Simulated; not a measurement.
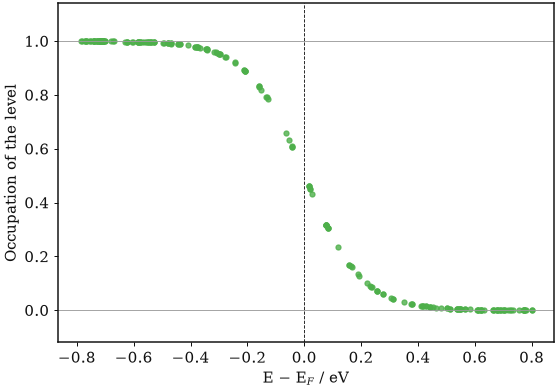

Occupations of the one-electron levels of the k mesh against their energy, from a run on GdBi, space group Fm-3m (No. 225), 4 atoms in the cell, with the program.

Name the smearing function and its width.

Answer. Fermi-Dirac smearing with a width of 0.1 eV. The occupations stay between 0 and 1 and have long exponential tails; the slope at the Fermi level is 1/(4 × width).

Cost: the run behind this (4 atoms in its input) took 6.3 min of wall time on one thread of Arm Neoverse V1. The host was shared, and the program was a development build.
